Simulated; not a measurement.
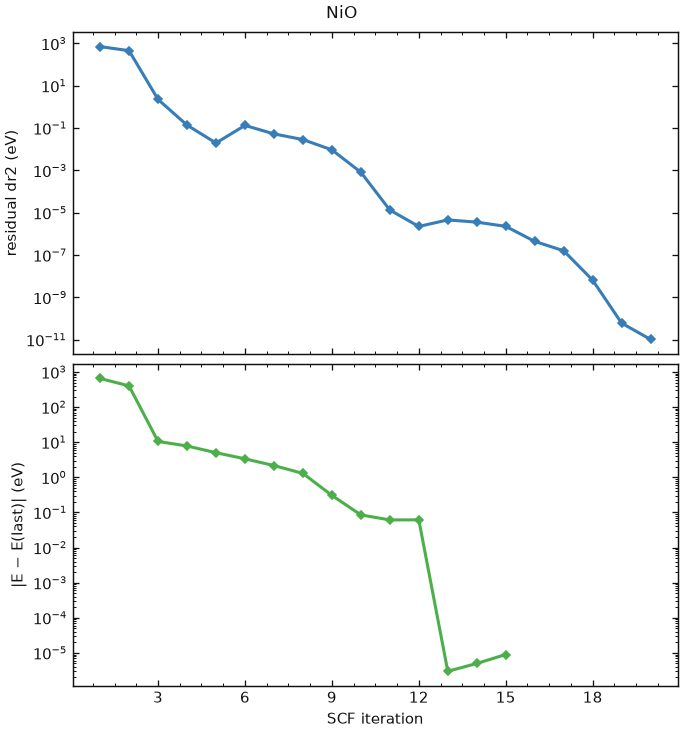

The plot shows the SCF iterations of a calculation: density residual dr2, distance of the Harris–Foulkes energy from its last value. Energy differences below 3 × 10⁻⁶ eV aren't drawn. dr2 is the charge part; the magnetisation has a residual of its own.

NiO (2 atoms in the cell), run with an electronic-structure code.

```
crystal:
  lattice:
    - [0.0, 2.09503, 2.09503]
    - [2.09503, 0.0, 2.09503]
    - [2.09503, 2.09503, 0.0]
  atoms:
    - { symbol: Ni, position: [0.0, 0.0, 0.0], spin: 2.0 }
    - { symbol: O, position: [0.5, 0.5, 0.5] }
magnetization:
  spin_polarized: true
kpoints:
  mp_grid: { grid: [19, 19, 19] }
scf:
  occupations: { method: fermi_dirac, width: 0.05 }
  max_iter: 80
hamiltonian:
  xc: pbe
  pseudopotentials: { kind: paw }
output:
  forces: true
  stress: true
  populations: true
  efg:
    quadrupole_moments_barn: { Ni: 0.162, O: -0.02558 }
    contact_densities: true
basis:
  ecutwfc: "80 eV"
```

Run as:
```bash
dft run input.yaml --threads 1 --pin off --max-ram 3072MiB --backend cpu --events-out ev --progress --plain --runs-dir out
```

### Was self-consistency reached?

It converged, after 20 iterations. The residual falls unevenly and jumps up by a factor of two or more twice on the way down.

### What is the residual at the start and at the end?

It starts near 700 and ends near 10⁻¹¹ eV.

### Is anything amiss with this input?

The input holds a fault (a cutoff far too low). The SCF closed all the same, which doesn't make the results meaningful for the real system.

The run behind this (2 atoms in its input) needed 17 s of wall time on one thread of Intel Xeon Platinum 8259CL (Skylake/Cascade Lake), with a peak memory of 0.39 GiB. The host was shared, so the time is rough. The program was a development build.
